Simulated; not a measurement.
# Infrared spectrum of AgI from first principles

AgI in the hexagonal space group P6₃mc; a = 4.486 Å and c = 7.340 Å. The modes were computed with LDA by linear response (a plane-wave cutoff of 420 eV and 6 × 6 × 4 k-points), at the computed lattice constants. Each line is drawn with a width of 4 cm⁻¹, chosen for the plot; the lines are those of transverse modes, and the longitudinal ones of polar modes lie higher.

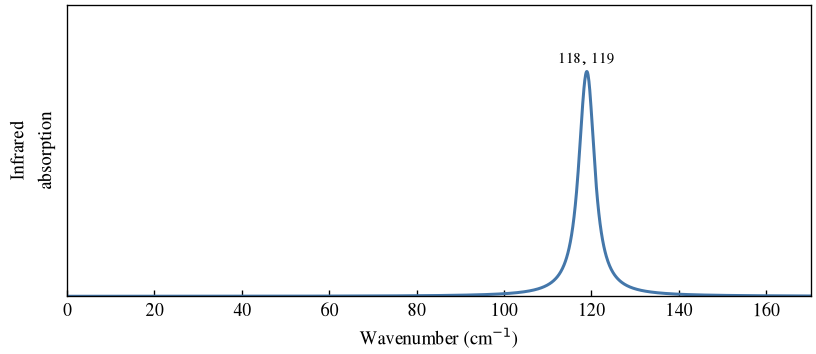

The primitive cell has four atoms, so there are 9 optical modes at the zone centre; they fall on six frequencies. The strongest infrared line is the one at 119.3 cm⁻¹.

```
frequency (cm⁻¹)  modes  infrared (strongest = 100)
            20.6      2                           0
            84.2      1                           0
           118.3      1                          54
           119.3      2                         100
           124.6      2                           0
           134.2      1                           0
```

Measured cost: 59 s on 8 threads of Intel Xeon at 2.70GHz, shared host (DFPT phonons, LDA, AgI, 4 atoms, k-mesh 6×6×4, cutoff 420 eV).
